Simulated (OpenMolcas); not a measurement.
## Multiconfigurational calculation, with input and output: Ni⁴⁺

Ni⁴⁺, among 6 point charges of −2.2 e at 2.08 Å, octahedron (Oh), whose field is part of the energies. Computed at this level: state-averaged SS-CASPT2, IPEA shift 0.25, imaginary shift 0.1 hartree, closed shells 3s 3p correlated, active space 6 electrons in the shell 3d, basis ANO-RCC-VDZP, DKH2 scalar Hamiltonian, spin-orbit coupling by RASSI with atomic mean-field integrals (OpenMolcas).

## Input
```
&GATEWAY
Coord
1

Ni 0.0 0.0 0.0
Basis=ANO-RCC-VDZP
Group=XYZ
NoMove
AngMom=0.0 0.0 0.0
AMFI
XField
3 Angstrom 0
2.080000 0.000000 0.000000 -2.200000
0.000000 2.080000 0.000000 -2.200000
0.000000 0.000000 2.080000 -2.200000
&SEWARD
&RASSCF
FileOrb=start.orb
Symmetry=1
Spin=5
nActEl=6 0 0
Inactive=3 6
Ras2=5 0
CIRoot=5 5 1
SDav=5
CIMx=300
Iter=120 100
PrWF=0.3
OrbListing=Nothing
MaxOrb=0
>>> COPY $Project.JobIph JOB001
&RASSCF
FileOrb=start.orb
Symmetry=1
Spin=3
nActEl=6 0 0
Inactive=3 6
Ras2=5 0
CIRoot=45 45 1
SDav=45
CIMx=300
Iter=120 100
PrWF=0.3
OrbListing=Nothing
MaxOrb=0
>>> COPY $Project.JobIph JOB002
&RASSCF
FileOrb=start.orb
Symmetry=1
Spin=1
nActEl=6 0 0
Inactive=3 6
Ras2=5 0
CIRoot=50 50 1
SDav=50
CIMx=300
Iter=120 100
PrWF=0.3
OrbListing=Nothing
MaxOrb=0
>>> COPY $Project.JobIph JOB003
&RASSI
NrOfJobIphs=3 5 45 50
1 2 3 4 5
1 2 3 4 5 6 7 8 9 10 11 12 13 14 15 16 17 18 19 20 21 22 23 24 25 26 27
28 29 30 31 32 33 34 35 36 37 38 39 40 41 42 43 44 45
1 2 3 4 5 6 7 8 9 10 11 12 13 14 15 16 17 18 19 20 21 22 23 24 25 26 27
28 29 30 31 32 33 34 35 36 37 38 39 40 41 42 43 44 45 46 47 48 49 50
IphNames
JOB001
JOB002
JOB003
EJob
SpinOrbit
DIPRint=1.0
SOCoupling=1000.0
Subsets=2
Property=9
'ANGMOM' 1 'ANGMOM' 2 'ANGMOM' 3 'MLTPL  1' 1 'MLTPL  1' 2 'MLTPL  1' 3
'AMFI' 1 'AMFI' 2 'AMFI' 3
SOProperty=3
'ANGMOM' 1 'ANGMOM' 2 'ANGMOM' 3
>>> COPY JOB001 $Project.JobIph
&CASPT2
Multistate=5 1 2 3 4 5
NoMult
Frozen=2 3
IPEA=0.25
Imaginary=0.1
MaxIter=60
WThr=0.0 0.3 0.05
PrWF=0.5
NoMix
>>> COPY JOB002 $Project.JobIph
&CASPT2
Multistate=45 1 2 3 4 5 6 7 8 9 10 11 12 13 14 15 16 17 18 19 20 21 22
23 24 25 26 27 28 29 30 31 32 33 34 35 36 37 38 39 40 41 42 43 44 45
NoMult
Frozen=2 3
IPEA=0.25
Imaginary=0.1
MaxIter=60
WThr=0.0 0.3 0.05
PrWF=0.5
NoMix
>>> COPY JOB003 $Project.JobIph
&CASPT2
Multistate=50 1 2 3 4 5 6 7 8 9 10 11 12 13 14 15 16 17 18 19 20 21 22
23 24 25 26 27 28 29 30 31 32 33 34 35 36 37 38 39 40 41 42 43 44 45 46
47 48 49 50
NoMult
Frozen=2 3
IPEA=0.25
Imaginary=0.1
MaxIter=60
WThr=0.0 0.3 0.05
PrWF=0.5
NoMix
```

The file start.orb holds starting orbitals from an earlier step. A driver script formed the levels outside the program, from RASSI's spin-orbit matrix and the CASPT2 energies (for multi-state variants, the effective Hamiltonian), averaged over the components of each term or state. The log and the time are those of the CASPT2 step.

Hardware: 1 thread of AMD EPYC (Zen 5), 128 GiB of memory available, shared host.

Command:
```bash
OMP_NUM_THREADS=1 MOLCAS_MEM=1689 MOLCAS_PROJECT=a pymolcas a.inp > a.log  # once for each step of the input, in one work folder
```

## Output (extracts)
```
--- CASPT2 ---
Orbital specifications:
      -----------------------

      Symmetry species                           1   2
                                                ag  au
      Frozen orbitals                            2   3
      Inactive orbitals                          1   3
      Active orbitals                            5   0
      Secondary orbitals                         7  13
      Deleted orbitals                           0   0
      Number of basis functions                 15  19
Type of calculation                        SS-CASPT2
      Fock operator                              state-specific
      IPEA shift                                 0.25
      Real shift                                 0.00
      Imaginary shift                            0.10
      The input orbitals will be transformed to quasi-canonical
Reference energy:       -1528.4391943422
      E2 (Non-variational):      -0.2951368137
      Shift correction:          -0.0000519253
      E2 (Variational):          -0.2951887389
      Total energy:           -1528.7343830811
      Residual norm:              0.0000004523
      Reference weight:           0.96499
      Contributions to the CASPT2 correlation energy
      Active & Virtual Only:         -0.0846862361
      One Inactive Excited:          -0.1470705980
      Two Inactive Excited:          -0.0633799796
Reference energy:       -1528.4391943422
      E2 (Non-variational):      -0.2951369187
      Shift correction:          -0.0000519267
      E2 (Variational):          -0.2951888454
      Total energy:           -1528.7343831875
      Residual norm:              0.0000004526
      Reference weight:           0.96499
      Contributions to the CASPT2 correlation energy
      Active & Virtual Only:         -0.0846863205
      One Inactive Excited:          -0.1470706182
      Two Inactive Excited:          -0.0633799799
::    CASPT2 Root  1     Total energy:  -1528.73438308
::    CASPT2 Root  2     Total energy:  -1528.73438319
::    CASPT2 Root  3     Total energy:  -1528.73438309
::    CASPT2 Root  4     Total energy:  -1528.72321462
::    CASPT2 Root  5     Total energy:  -1528.72321235
--- CASPT2 ---
Orbital specifications:
      -----------------------

      Symmetry species                           1   2
                                                ag  au
      Frozen orbitals                            2   3
      Inactive orbitals                          1   3
      Active orbitals                            5   0
      Secondary orbitals                         7  13
      Deleted orbitals                           0   0
      Number of basis functions                 15  19
Type of calculation                        SS-CASPT2
      Fock operator                              state-specific
      IPEA shift                                 0.25
      Real shift                                 0.00
      Imaginary shift                            0.10
      The input orbitals will be transformed to quasi-canonical
Reference energy:       -1528.3090400254
      E2 (Non-variational):      -0.2989128634
      Shift correction:          -0.0000513909
      E2 (Variational):          -0.2989642543
      Total energy:           -1528.6080042797
      Residual norm:              0.0000001274
      Reference weight:           0.96469
      Contributions to the CASPT2 correlation energy
      Active & Virtual Only:         -0.0839757778
      One Inactive Excited:          -0.1565910134
      Two Inactive Excited:          -0.0583460723
Reference energy:       -1528.3090400254
      E2 (Non-variational):      -0.2985488280
      Shift correction:          -0.0000512896
      E2 (Variational):          -0.2986001177
      Total energy:           -1528.6076401431
      Residual norm:              0.0000001523
      Reference weight:           0.96477
      Contributions to the CASPT2 correlation energy
      Active & Virtual Only:         -0.0838691477
      One Inactive Excited:          -0.1563806533
      Two Inactive Excited:          -0.0582990270
::    CASPT2 Root  1     Total energy:  -1528.60800428
::    CASPT2 Root  2     Total energy:  -1528.60764014
::    CASPT2 Root  3     Total energy:  -1528.60801785
::    CASPT2 Root  4     Total energy:  -1528.60441877
::    CASPT2 Root  5     Total energy:  -1528.60427028
::    CASPT2 Root  6     Total energy:  -1528.60438825
::    CASPT2 Root  7     Total energy:  -1528.60177042
::    CASPT2 Root  8     Total energy:  -1528.60207647
::    CASPT2 Root  9     Total energy:  -1528.60197081
::    CASPT2 Root 10     Total energy:  -1528.59811941
::    CASPT2 Root 11     Total energy:  -1528.59840218
::    CASPT2 Root 12     Total energy:  -1528.60551122
::    CASPT2 Root 13     Total energy:  -1528.60549821
::    CASPT2 Root 14     Total energy:  -1528.60553130
::    CASPT2 Root 15     Total energy:  -1528.59286518
::    CASPT2 Root 16     Total energy:  -1528.59281357
::    CASPT2 Root 17     Total energy:  -1528.59287487
::    CASPT2 Root 18     Total energy:  -1528.58970721
::    CASPT2 Root 19     Total energy:  -1528.58925126
::    CASPT2 Root 20     Total energy:  -1528.58977162
::    CASPT2 Root 21     Total energy:  -1528.59042974
::    CASPT2 Root 22     Total energy:  -1528.57790269
::    CASPT2 Root 23     Total energy:  -1528.57790886
::    CASPT2 Root 24     Total energy:  -1528.57789060
::    CASPT2 Root 25     Total energy:  -1528.57120656
::    CASPT2 Root 26     Total energy:  -1528.57130256
::    CASPT2 Root 27     Total energy:  -1528.56701489
::    CASPT2 Root 28     Total energy:  -1528.56679893
::    CASPT2 Root 29     Total energy:  -1528.56687504
::    CASPT2 Root 30     Total energy:  -1528.56663944
--- CASPT2 ---
Orbital specifications:
      -----------------------

      Symmetry species                           1   2
                                                ag  au
      Frozen orbitals                            2   3
      Inactive orbitals                          1   3
      Active orbitals                            5   0
      Secondary orbitals                         7  13
      Deleted orbitals                           0   0
      Number of basis functions                 15  19
Type of calculation                        SS-CASPT2
      Fock operator                              state-specific
      IPEA shift                                 0.25
      Real shift                                 0.00
      Imaginary shift                            0.10
      The input orbitals will be transformed to quasi-canonical
Reference energy:       -1528.2489075526
      E2 (Non-variational):      -0.2948587306
      Shift correction:          -0.0000473112
      E2 (Variational):          -0.2949060418
      Total energy:           -1528.5438135944
      Residual norm:              0.0000000583
      Reference weight:           0.96617
      Contributions to the CASPT2 correlation energy
      Active & Virtual Only:         -0.0824901088
      One Inactive Excited:          -0.1541497954
      Two Inactive Excited:          -0.0582188264
Reference energy:       -1528.2447793832
      E2 (Non-variational):      -0.2979395009
      Shift correction:          -0.0000500049
      E2 (Variational):          -0.2979895058
      Total energy:           -1528.5427688891
      Residual norm:              0.0000000991
      Reference weight:           0.96518
      Contributions to the CASPT2 correlation energy
      Active & Virtual Only:         -0.0829588901
      One Inactive Excited:          -0.1585996522
      Two Inactive Excited:          -0.0563809586
::    CASPT2 Root  1     Total energy:  -1528.54381359
::    CASPT2 Root  2     Total energy:  -1528.54276889
::    CASPT2 Root  3     Total energy:  -1528.54172869
::    CASPT2 Root  4     Total energy:  -1528.54303520
::    CASPT2 Root  5     Total energy:  -1528.53958114
::    CASPT2 Root  6     Total energy:  -1528.53960156
::    CASPT2 Root  7     Total energy:  -1528.53961022
::    CASPT2 Root  8     Total energy:  -1528.53310233
::    CASPT2 Root  9     Total energy:  -1528.53404542
::    CASPT2 Root 10     Total energy:  -1528.53409835
::    CASPT2 Root 11     Total energy:  -1528.53133214
::    CASPT2 Root 12     Total energy:  -1528.53133301
::    CASPT2 Root 13     Total energy:  -1528.53078306
::    CASPT2 Root 14     Total energy:  -1528.53667739
::    CASPT2 Root 15     Total energy:  -1528.53371536
::    CASPT2 Root 16     Total energy:  -1528.53328068
::    CASPT2 Root 17     Total energy:  -1528.53360814
::    CASPT2 Root 18     Total energy:  -1528.53001488
::    CASPT2 Root 19     Total energy:  -1528.53015424
::    CASPT2 Root 20     Total energy:  -1528.52295045
::    CASPT2 Root 21     Total energy:  -1528.52301063
::    CASPT2 Root 22     Total energy:  -1528.52300285
::    CASPT2 Root 23     Total energy:  -1528.50693825
::    CASPT2 Root 24     Total energy:  -1528.50688951
::    CASPT2 Root 25     Total energy:  -1528.50680802
::    CASPT2 Root 26     Total energy:  -1528.50679750
::    CASPT2 Root 27     Total energy:  -1528.49594038
::    CASPT2 Root 28     Total energy:  -1528.49594778
::    CASPT2 Root 29     Total energy:  -1528.45808685
::    CASPT2 Root 30     Total energy:  -1528.45547902
```

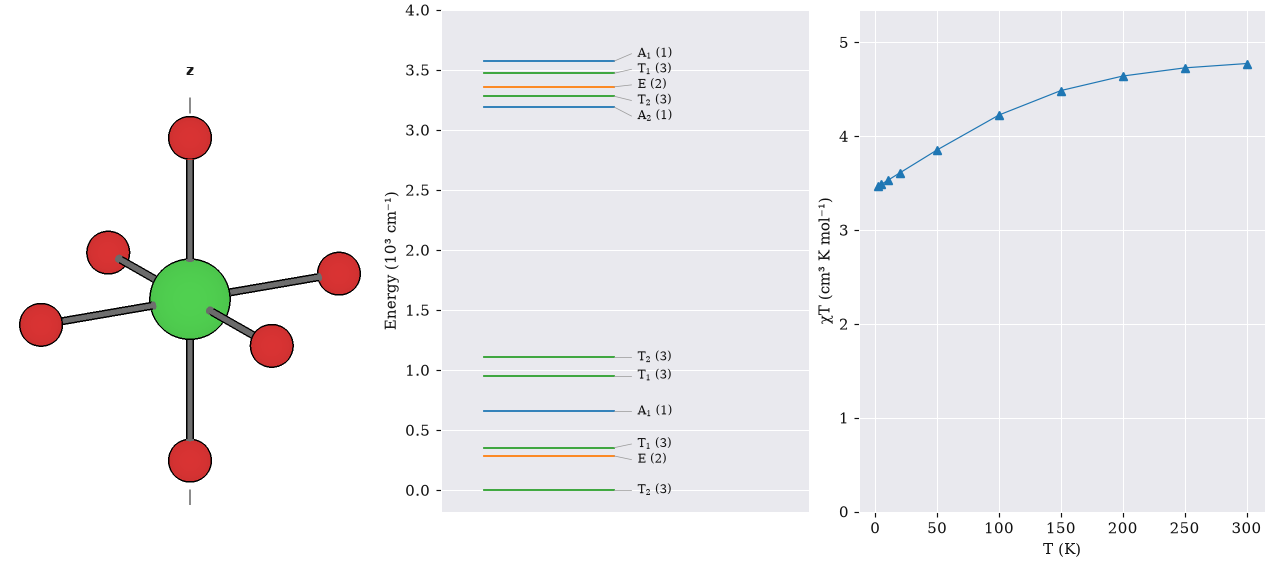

Ni⁴⁺ (3d⁶) among 6 point charges of −2.2 e at 2.08 Å, arranged as: octahedron (Oh), with its levels and susceptibility. Labels give the representation in O, Td, D4 or D3 as the site allows (double group for half-integer spin) where it could be assigned and, in brackets, the degeneracy; spin-free states, where drawn, share the zero of the spin-orbit levels. Powder susceptibility by Van Vleck's formula. The ground level is T₂, 3-fold degenerate, 100 % from states of spin multiplicity 5. The next level lies at 285 cm⁻¹ (E). χT is 3.46 cm³ K mol⁻¹ at 2 K and 4.77 at 300 K, an effective moment of 6.18 μB.

## Summary

- outcome: converged; degenerate states are split by up to 287 cm⁻¹
- energy of the lowest spin-free term: −1528.73438 hartree
- energy of the lowest spin-orbit level: −1528.73800 hartree
- CASPT2 correlation energy: −0.2952 hartree
- largest spread among components of a term: 286.7 cm⁻¹
- lowest reference weight: 0.956
- wall time: 4.1 s

## Remarks

The components of ¹T1, which symmetry makes degenerate, are split by 287 cm⁻¹ in CASPT2, and those of 11 more by over 50 cm⁻¹. This is an artefact; the levels of such states rest on averages and are uncertain by about as much. Limits: point charges lack covalency, field too small at true ligand charges; small active space favours high spin, ground spin may be wrong.
